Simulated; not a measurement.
# Counting the atoms in a cell of WO₃

WO₃ in the cubic space group Pm3̄m; a = 3.800 Å. The picture shows the structure after relaxing cell and atoms with PBEsol.

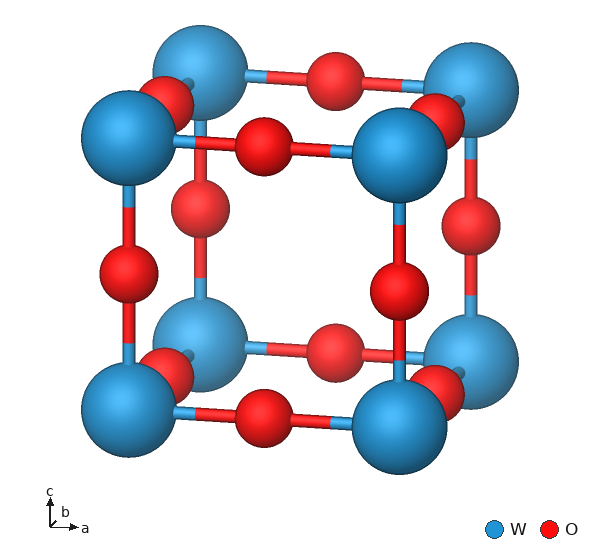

The picture shows more atoms than one cell owns: a corner is shared by eight cells, an edge by four and a face by two. That gives:

```
element        place  drawn  share of each  atoms
      W  at a corner      8            1/8      1
      O   on an edge     12            1/4      3
```

So the cell holds 1 W and 3 O, which is one formula unit of WO₃.

Its volume is 54.85 Å³ and the atoms in it weigh 231.84 u, so the density is 231.84 × 1.6605 / 54.85 = 7.02 g/cm³.

Whether WO₃ takes this structure at room conditions isn't tested here.

Cost of the run (cell relaxation, PBEsol, WO3, 4 atoms, k-mesh 10×10×10, cutoff 420 eV): 5.9 s of wall time on 4 threads of Intel Xeon Platinum 8488C (Sapphire Rapids), shared host.
